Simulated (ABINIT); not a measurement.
# The band structure of ZnCl₂

ZnCl₂, tetragonal, space group P4₂/nmc (No. 137), with a = 3.700 Å and c = 10.670 Å. The bands below were computed with LDA in ABINIT (a plane-wave cutoff of 816 eV). Dots are the computed points. Zero is the top of the valence band.

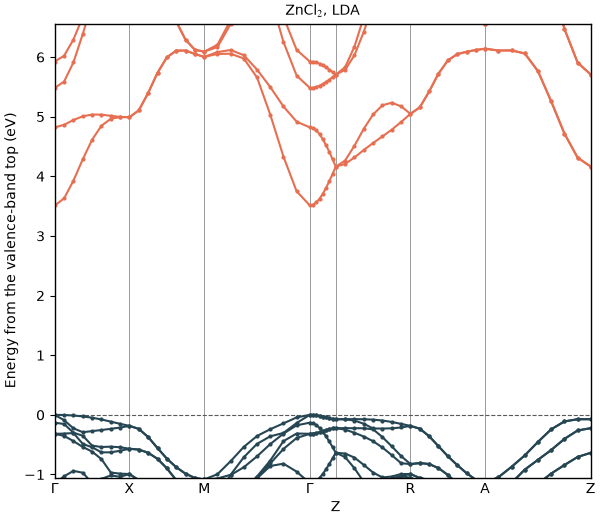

Both band edges lie at Γ on this path. The gap is 3.51 eV and direct on this path, to within 0.01 eV. LDA as a rule gives too small a gap, so the measured one is probably larger.

Wall times in the study that this comes from, which may hold more runs than are used here (ABINIT, LDA, ZnCl2, 6 atoms, cutoff 30 Ha), all on 8 MPI ranks of Arm Neoverse N1, shared host:

| run | k-mesh | wall time |
| --- | --- | --- |
| SCF | 6×6×2 | 1.8 min |
| bands | – | 2.3 min |

Each time is that of one step. Some steps read the files of earlier runs, which need not all be listed here.
